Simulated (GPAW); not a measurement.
## Local fields in the dielectric function of BeTe (F-43m)

Wanted: the dielectric function of BeTe (F-43m), with cost.

Calculated with GPAW 26.7.0; PBE and many-body steps on it, plane waves.

The database entry behind the starting cell differs from later determinations by our own check (an axis about 1.5 % short against later determinations), so it need not match the best structure at ambient conditions.

### Step 1. Starting point

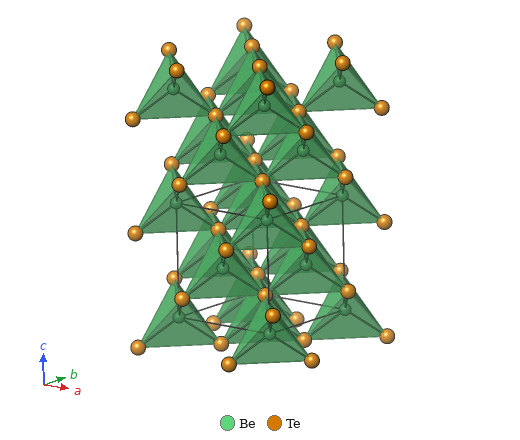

Start, viewed from a free direction; beryllium green, tellurium orange. 1×1×2 cells are drawn. This picture shows the conventional cell, with its axes. Some periodic images of atoms are drawn too.

Structure file:

```xyz
2
Lattice="0.0000 2.7700 2.7700 2.7700 0.0000 2.7700 2.7700 2.7700 0.0000" Properties=species:S:1:pos:R:3 pbc="T T T"
Be    0.0000    0.0000    0.0000
Te    1.3850    1.3850    1.3850
```

The cell and positions come from the Crystallography Open Database and are kept as given unless a step says otherwise. Spin-orbit coupling is left out unless a step names it.

### Step 2. Empty states on the mesh, 10×10×10 mesh, 56 bands

This step: GPAW 26.7.0; DFT, PBE, plane waves, PAW.

The sums over transitions need many empty states on a uniform mesh; this step solves for them.

Input file run.py:

```python
import json
import numpy as np
from gpaw.mpi import world
from gpaw import GPAW

calc = GPAW('gs.gpw').fixed_density(kpts={'size': (10, 10, 10), 'gamma': True},
    nbands=65,
    convergence={'bands': 56},
    txt='nscf.txt')
calc.write('full.gpw', mode='all')
res = {}
kpts = calc.get_ibz_k_points()
res['kpts'] = kpts
res['eigenvalues'] = [calc.get_eigenvalues(kpt=k) for k in range(len(kpts))]
res['n_electrons'] = calc.get_number_of_electrons()

if world.rank == 0:
    with open('result.json', 'w') as f:
        json.dump(res, f, default=lambda x: x.tolist())
```

The run is started by

```
mpirun -n 8 gpaw python run.py
```

Numbers of over 12 decimals in the logs are rounded to 6 here.

Log:

```text
Diagonalizing LCAO Hamiltonian
Converting LCAO to pw mode
convergence criteria:
- Maximum integral of absolute [eigenst]ate change: 4e-08 eV^2 / valence electron
maximum number of iterations: 100

SCF iterations
|iter     |     time |      energy | eigst |  dens |
|iter:   1|  |             | +4.44 |       |
|iter:   2|  |             | +3.21 |       |
|iter:   3|  |             | +2.00 |       |
[...]
|iter:  12|  |             | -6.92 |       |
|iter:  13|  |             | -7.29 |       |
|iter:  14|  |             | -7.66c|       |
SCF steps: 14
  __  _  _
 | _ |_)|_||  |
 |__||  | ||/\| - 26.7.0

Input parameters:
  mode=PW(ecut=600.0),
  convergence={'bands': 56},
  gpts=array([24, 24, 24]),
  kpts=MonkhorstPack(size=(10, 10, 10), gamma=True),
  maxiter=100,
  nbands=65,
  occupations=Occupations(name='fermi-dirac', width=0.001, fixmagmom=False),
  parallel={},
  xc=XC(name='PBE')
# Writing to full.gpw (mode='all')
  [... matrices ...]

timing:  # [seconds]
  Total: 0.062  # ━━━━━━━━━━━━━━━━━━━━━━━━━━━━━━━━━━━━━━━━━━━━━━━━━━━━━━━━━━━
```

The job ended after 19 s (8 MPI ranks of Arm Neoverse V1, shared host; peak memory 1.4 GiB; 2.5 min of CPU time).

This step gave:

```yaml
gap: 1.858 eV
k_of_the_valence_top: 0, 0, 0
k_of_the_conduction_bottom: 0.5, 0.5, 0
least_direct_gap: 3.585 eV
k_points_computed: 47
lowest_point_of_the_top_converged_band_above_the_valence_top: 51.1734 eV
```

On this mesh the gap is 1.858 eV.

### Step 3. RPA response

The response function is computed on a frequency grid, with local fields up to the given cutoff.

This step: linear response, RPA, on PBE, plane waves, PAW.

Input file run.py:

```python
import json
import numpy as np
from gpaw.mpi import world
from gpaw.response.df import DielectricFunction

df = DielectricFunction('full.gpw',
    ecut=50,
    nbands=56,
    eta=0.2,
    frequencies={'type': 'nonlinear', 'domega0': 0.05, 'omega2': 10.0},
    intraband=False,
    txt='df.txt')
res = {'optical': {}, 'eels': []}
for d in 'x':
    y0, y = df.get_dielectric_function(direction=d, xc='RPA', filename=None)
    res['optical'][d] = [y0.real, y0.imag, y.real, y.imag]
res['w'] = df.get_frequencies()
for q_c in [[0.1, 0, 0], [0.2, 0, 0], [0.5, 0, 0], [0.8, 0, 0], [1.2, 0, 0]]:
    res['eels'].append(df.get_eels_spectrum(q_c=q_c, xc='RPA', filename=None))

if world.rank == 0:
    with open('result.json', 'w') as f:
        json.dump(res, f, default=lambda x: x.tolist())
```

The run is started by

```
mpirun -n 8 gpaw python run.py
```

Log:

```text
Using integrator: PointIntegrator
NonLinearFrequencyDescriptor(from 0.000 to 71.529 eV, 362 points)
Nonperiodic BCs:  [False False False]
Using integrator: PointIntegrator
NonLinearFrequencyDescriptor(from 0.000 to 71.529 eV, 362 points)
Nonperiodic BCs:  [False False False]

Calculating chi0 body with:
    Ground state adapter containing:
    Number of spins: 1
    Number of kpoints: 1000
    Number of irreducible kpoints: 47
    Number of completely occupied states: 4
    Number of partially occupied states: 4
    Occupied states memory: 0.84375 M / cpu

    Linear response parametrization:
    q_c: [0.0, 0.0, 0.0]
    Number of frequency points: 362
    Planewave cutoff: 50.0
    Number of bands: 56
    Number of planewaves: 27
    Broadening (eta): 0.2
    comm.size: 8
    kncomm.size: 8
    blockcomm.size: 1

    Memory estimate of potentially large arrays:
        chi0_wGG: 4.026764 M / cpu
Integrating chi0 body.

Symmetries of q_c:
    Direct symmetries (Uq -> q): 24
    Indirect symmetries (TUq -> q): 24
In total 48 allowed symmetries.

  [... matrices ...]
47 groups of equivalent kpoints. 95.3% reduction.

Integral kind: spectral function

Calculating chi0 optical extensions with:
    Ground state adapter containing:
    Number of spins: 1
    Number of kpoints: 1000
    Number of irreducible kpoints: 47
    Number of completely occupied states: 4
    Number of partially occupied states: 4
    Occupied states memory: 0.84375 M / cpu

    Linear response parametrization:
    Number of frequency points: 362
    Planewave cutoff: 50.0
    Number of bands: 56
    Number of planewaves: 27
    Broadening (eta): 0.2
Integrating chi0 head and wings.

Symmetries of q_c:
    Direct symmetries (Uq -> q): 24
    Indirect symmetries (TUq -> q): 24
In total 48 allowed symmetries.

  [... matrices ...]
47 groups of equivalent kpoints. 95.3% reduction.

Integral kind: spectral function wings

Calculating chi0 body with:
    Ground state adapter containing:
    Number of spins: 1
    Number of kpoints: 1000
    Number of irreducible kpoints: 47
    Number of completely occupied states: 4
    Number of partially occupied states: 4
    Occupied states memory: 0.84375 M / cpu

    Linear response parametrization:
    q_c: [0.1, 0.0, 0.0]
    Number of frequency points: 362
    Planewave cutoff: 50.0
    Number of bands: 56
    Number of planewaves: 30
    Broadening (eta): 0.2
    comm.size: 8
    kncomm.size: 8
    blockcomm.size: 1

    Memory estimate of potentially large arrays:
        chi0_wGG: 4.971313 M / cpu
Integrating chi0 body.

Symmetries of q_c:
    Direct symmetries (Uq -> q): 6
    Indirect symmetries (TUq -> q): 0
In total 6 allowed symmetries.

  [... matrices ...]
220 groups of equivalent kpoints. 78.0% reduction.

Integral kind: spectral function

[... 4 further calls ...]
```

Elapsed: 15 s, on 8 MPI ranks; peak memory 1.8 GiB; 2 min of CPU time.

This step gave:

```
ε at zero frequency           : 7.055
the same without local fields : 7.930
```

The static value is 7.05.

The ε₂ has structure finer than the step of the table below, so its rows give means over 2.5 eV, whole bins alone (the curve runs from 0 to 39.8 eV). Peaks (eV: height): xx, no local fields 5.00: 24.1; xx, local fields 5.00: 19.2.

RPA, broadening 0.2 eV. The ε₂ by photon energy; means over each step:

| photon energy (eV) | xx, no local fields | xx, local fields |
| --- | --- | --- |
| 2.5 | 0.907 | 0.731 |
| 5.0 | 14.7 | 12.1 |
| 7.5 | 5.43 | 5.41 |
| 10.0 | 1.79 | 1.91 |
| 12.5 | 0.884 | 0.946 |
| 15.0 | 0.530 | 0.565 |
| 17.5 | 0.263 | 0.324 |
| 20.0 | 0.182 | 0.197 |
| 22.5 | 0.143 | 0.183 |
| 25.0 | 0.0936 | 0.151 |
| 27.5 | 0.0655 | 0.131 |
| 30.0 | 0.0451 | 0.0972 |
| 32.5 | 0.0337 | 0.0782 |
| 35.0 | 0.0249 | 0.0568 |
| 37.5 | 0.0185 | 0.0339 |

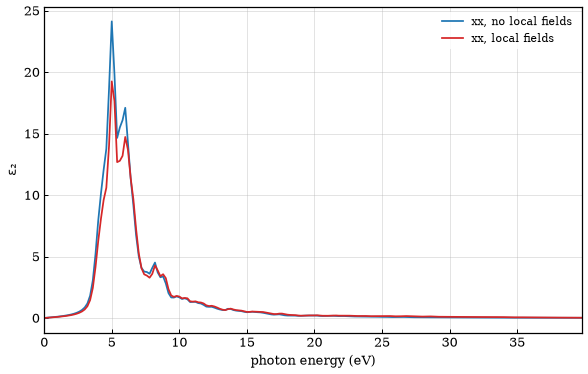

ε₂ against photon energy.

Optical limit, local fields. Loss function, xx against energy loss; read off at these points:

| energy loss (eV) | loss function, xx |
| --- | --- |
| 0.00 | 0 |
| 2.50 | 0.00497 |
| 5.00 | 0.0418 |
| 7.50 | 0.162 |
| 10.00 | 0.31 |
| 12.50 | 0.625 |
| 15.00 | 1.66 |
| 17.00 | 3.10 |
| 17.50 | 2.71 |
| 18.00 | 3.45 |
| 20.00 | 1.33 |
| 22.50 | 0.775 |
| 25.00 | 0.437 |
| 27.50 | 0.322 |
| 30.00 | 0.218 |
| 32.50 | 0.154 |
| 35.00 | 0.0949 |
| 37.50 | 0.0544 |

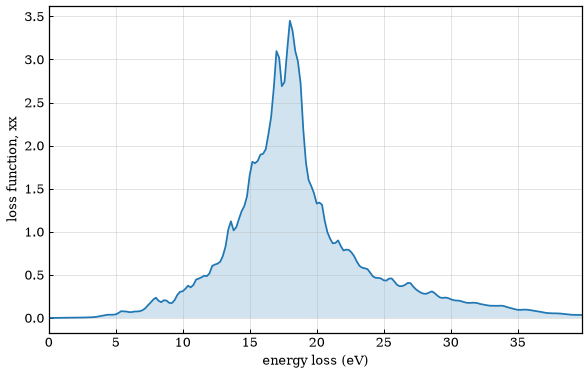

Loss function, xx against energy loss.

The -Im 1/eps(q) has structure finer than the step of the table below, so its rows give means over 5 eV, whole bins alone (the curve runs from 0 to 39.8 eV). Peaks (eV: height): q = 0.196 1/A 18.2: 3.52; q = 0.393 1/A 18.2: 3.29; q = 0.982 1/A 20.6: 1.68; q = 1.572 1/A 27.6: 0.948; q = 2.357 1/A 28.4: 0.356, 37.0: 0.415.

RPA, local fields; q along the first reciprocal vector. The -Im 1/eps(q) by energy loss; means over each step:

| energy loss (eV) | q = 0.196 1/A | q = 0.393 1/A | q = 0.982 1/A | q = 1.572 1/A | q = 2.357 1/A |
| --- | --- | --- | --- | --- | --- |
| 5 | 0.0526 | 0.0405 | 0.0289 | 0.0352 | 0.0369 |
| 10 | 0.307 | 0.292 | 0.216 | 0.162 | 0.118 |
| 15 | 1.50 | 1.29 | 0.580 | 0.285 | 0.153 |
| 20 | 1.93 | 2.00 | 1.50 | 0.577 | 0.200 |
| 25 | 0.487 | 0.524 | 1.02 | 0.825 | 0.303 |
| 30 | 0.179 | 0.202 | 0.327 | 0.759 | 0.332 |
| 35 | 0.0567 | 0.0581 | 0.0932 | 0.288 | 0.384 |

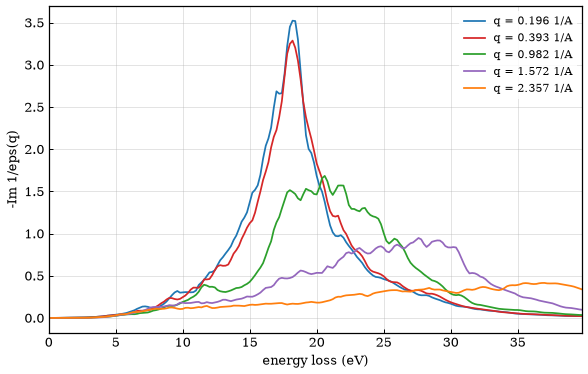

-Im 1/eps(q), plotted against energy loss.

### Step 4. ALDA response

This step: linear response, ALDA, on PBE, plane waves, PAW.

run.py: that of step 3 with these lines changed.

```diff
@@ -14,7 +14,7 @@
 for d in 'x':
-    y0, y = df.get_dielectric_function(direction=d, xc='RPA', filename=None)
+    y0, y = df.get_dielectric_function(direction=d, xc='ALDA', filename=None)
     res['optical'][d] = [y0.real, y0.imag, y.real, y.imag]
 res['w'] = df.get_frequencies()
-for q_c in [[0.1, 0, 0], [0.2, 0, 0], [0.5, 0, 0], [0.8, 0, 0], [1.2, 0, 0]]:
-    res['eels'].append(df.get_eels_spectrum(q_c=q_c, xc='RPA', filename=None))
+for q_c in [[0.5, 0, 0]]:
+    res['eels'].append(df.get_eels_spectrum(q_c=q_c, xc='ALDA', filename=None))
```

The run is started by

```
mpirun -n 8 gpaw python run.py
```

Log:

```text
Using integrator: PointIntegrator
NonLinearFrequencyDescriptor(from 0.000 to 71.529 eV, 362 points)
Nonperiodic BCs:  [False False False]
Using integrator: PointIntegrator
NonLinearFrequencyDescriptor(from 0.000 to 71.529 eV, 362 points)
Nonperiodic BCs:  [False False False]

Calculating chi0 body with:
    Ground state adapter containing:
    Number of spins: 1
    Number of kpoints: 1000
    Number of irreducible kpoints: 47
    Number of completely occupied states: 4
    Number of partially occupied states: 4
    Occupied states memory: 0.84375 M / cpu

    Linear response parametrization:
    q_c: [0.0, 0.0, 0.0]
    Number of frequency points: 362
    Planewave cutoff: 50.0
    Number of bands: 56
    Number of planewaves: 27
    Broadening (eta): 0.2
    comm.size: 8
    kncomm.size: 8
    blockcomm.size: 1

    Memory estimate of potentially large arrays:
        chi0_wGG: 4.026764 M / cpu
Integrating chi0 body.

Symmetries of q_c:
    Direct symmetries (Uq -> q): 24
    Indirect symmetries (TUq -> q): 24
In total 48 allowed symmetries.

  [... matrices ...]
47 groups of equivalent kpoints. 95.3% reduction.

Integral kind: spectral function

Calculating chi0 optical extensions with:
    Ground state adapter containing:
    Number of spins: 1
    Number of kpoints: 1000
    Number of irreducible kpoints: 47
    Number of completely occupied states: 4
    Number of partially occupied states: 4
    Occupied states memory: 0.84375 M / cpu

    Linear response parametrization:
    Number of frequency points: 362
    Planewave cutoff: 50.0
    Number of bands: 56
    Number of planewaves: 27
    Broadening (eta): 0.2
Integrating chi0 head and wings.

Symmetries of q_c:
    Direct symmetries (Uq -> q): 24
    Indirect symmetries (TUq -> q): 24
[...]
(0,0)   1.00000000  1.00000000  yes
      (1,-1)  0.00000000  0.00000000  yes
      (1,0)   0.00000000  0.00000000  yes
[...]
In total: 1.000000 of the surface norm square is covered on average
      In total: 1.000000 of the surface norm square could be covered on average

    RSHE of atom 1
      (l,m)   max weight  avg weight  included
[...]
In total: 0.999996 of the surface norm square is covered on average
      In total: 0.999996 of the surface norm square could be covered on average

  [... matrices ...]

Calculating chi0 body with:
    Ground state adapter containing:
    Number of spins: 1
    Number of kpoints: 1000
    Number of irreducible kpoints: 47
    Number of completely occupied states: 4
    Number of partially occupied states: 4
    Occupied states memory: 0.84375 M / cpu

    Linear response parametrization:
    q_c: [0.5, 0.0, 0.0]
    Number of frequency points: 362
    Planewave cutoff: 50.0
    Number of bands: 56
    Number of planewaves: 34
    Broadening (eta): 0.2
    comm.size: 8
    kncomm.size: 8
    blockcomm.size: 1

    Memory estimate of potentially large arrays:
        chi0_wGG: 6.385376 M / cpu
Integrating chi0 body.

Symmetries of q_c:
    Direct symmetries (Uq -> q): 6
    Indirect symmetries (TUq -> q): 6
In total 12 allowed symmetries.

  [... matrices ...]
116 groups of equivalent kpoints. 88.4% reduction.

Integral kind: spectral function

Calculating ALDA kernel
Calculating f(G)
    Calculating PAW corrections

    RSHE of atom 0
      (l,m)   max weight  avg weight  included
[...]
In total: 1.000000 of the surface norm square is covered on average
      In total: 1.000000 of the surface norm square could be covered on average

    RSHE of atom 1
      (l,m)   max weight  avg weight  included
[...]
(4,1)   0.00000000  0.00000000  yes
      (4,2)   0.00000000  0.00000000  yes
[... further lines of this kind ...]
      In total: 0.999996 of the surface norm square is covered on average
      In total: 0.999996 of the surface norm square could be covered on average
```

The job ended after 5.9 s (8 MPI ranks; peak memory 1.7 GiB; 46 s of CPU time).

Numbers from this step:

```
ε at zero frequency           : 7.520
the same without local fields : 7.930
```

The static value is 7.52.

### Step 5. RPA response, local-field cutoff (10×10×10 mesh, 56 bands, screening to 5 eV, broadening 0.2 eV)

This step: linear response, RPA, on PBE, plane waves, PAW.

run.py: that of step 4 with these lines changed.

```diff
@@ -6,3 +6,3 @@
 df = DielectricFunction('full.gpw',
-    ecut=50,
+    ecut=5,
     nbands=56,
@@ -14,3 +14,3 @@
 for d in 'x':
-    y0, y = df.get_dielectric_function(direction=d, xc='ALDA', filename=None)
+    y0, y = df.get_dielectric_function(direction=d, xc='RPA', filename=None)
     res['optical'][d] = [y0.real, y0.imag, y.real, y.imag]
@@ -18,3 +18,3 @@
 for q_c in [[0.5, 0, 0]]:
-    res['eels'].append(df.get_eels_spectrum(q_c=q_c, xc='ALDA', filename=None))
+    res['eels'].append(df.get_eels_spectrum(q_c=q_c, xc='RPA', filename=None))
```

The run is started by

```
mpirun -n 8 gpaw python run.py
```

Log:

```text
Using integrator: PointIntegrator
NonLinearFrequencyDescriptor(from 0.000 to 71.529 eV, 362 points)
Nonperiodic BCs:  [False False False]
Using integrator: PointIntegrator
NonLinearFrequencyDescriptor(from 0.000 to 71.529 eV, 362 points)
Nonperiodic BCs:  [False False False]

Calculating chi0 body with:
    Ground state adapter containing:
    Number of spins: 1
    Number of kpoints: 1000
    Number of irreducible kpoints: 47
    Number of completely occupied states: 4
    Number of partially occupied states: 4
    Occupied states memory: 0.84375 M / cpu

    Linear response parametrization:
    q_c: [0.0, 0.0, 0.0]
    Number of frequency points: 362
    Planewave cutoff: 5.0
    Number of bands: 56
    Number of planewaves: 1
    Broadening (eta): 0.2
    comm.size: 8
    kncomm.size: 8
    blockcomm.size: 1

    Memory estimate of potentially large arrays:
        chi0_wGG: 0.00552368 M / cpu
Integrating chi0 body.

Symmetries of q_c:
    Direct symmetries (Uq -> q): 24
    Indirect symmetries (TUq -> q): 24
In total 48 allowed symmetries.

  [... matrices ...]
47 groups of equivalent kpoints. 95.3% reduction.

Integral kind: spectral function

Calculating chi0 optical extensions with:
    Ground state adapter containing:
    Number of spins: 1
    Number of kpoints: 1000
    Number of irreducible kpoints: 47
    Number of completely occupied states: 4
    Number of partially occupied states: 4
    Occupied states memory: 0.84375 M / cpu

    Linear response parametrization:
    Number of frequency points: 362
    Planewave cutoff: 5.0
    Number of bands: 56
    Number of planewaves: 1
    Broadening (eta): 0.2
Integrating chi0 head and wings.

Symmetries of q_c:
    Direct symmetries (Uq -> q): 24
    Indirect symmetries (TUq -> q): 24
In total 48 allowed symmetries.

  [... matrices ...]
47 groups of equivalent kpoints. 95.3% reduction.

Integral kind: spectral function wings

Calculating chi0 body with:
    Ground state adapter containing:
    Number of spins: 1
    Number of kpoints: 1000
    Number of irreducible kpoints: 47
    Number of completely occupied states: 4
    Number of partially occupied states: 4
    Occupied states memory: 0.84375 M / cpu

    Linear response parametrization:
    q_c: [0.5, 0.0, 0.0]
    Number of frequency points: 362
    Planewave cutoff: 5.0
    Number of bands: 56
    Number of planewaves: 2
    Broadening (eta): 0.2
    comm.size: 8
    kncomm.size: 8
    blockcomm.size: 1

    Memory estimate of potentially large arrays:
        chi0_wGG: 0.022095 M / cpu
Integrating chi0 body.

Symmetries of q_c:
    Direct symmetries (Uq -> q): 6
    Indirect symmetries (TUq -> q): 6
In total 12 allowed symmetries.

  [... matrices ...]
116 groups of equivalent kpoints. 88.4% reduction.

Integral kind: spectral function
```

Run time: 5.3 s. Hardware: 8 MPI ranks; peak memory 1.6 GiB; 42 s of CPU time.

This step gave:

- ε at zero frequency: 7.930
- the same without local fields: 7.930

The static value is 7.93.

[end of part 1 of 2]

[Paths, hosts, dates, memory and timing lines, banners, echoed tables and standing remarks are left out of the program output.]

[Logs are printed without paths, hosts, clocks, repeated set-up lines and the standing remarks that a program may print on its own settings, such as how far it seeks lower states.]

[Runs of the session that timed out or met a known fault of the program may be left out.]

[Hosts, paths, dates, database ids (printed as entryN), source tags and the programs' standing remarks are cut or masked in the printed files.]
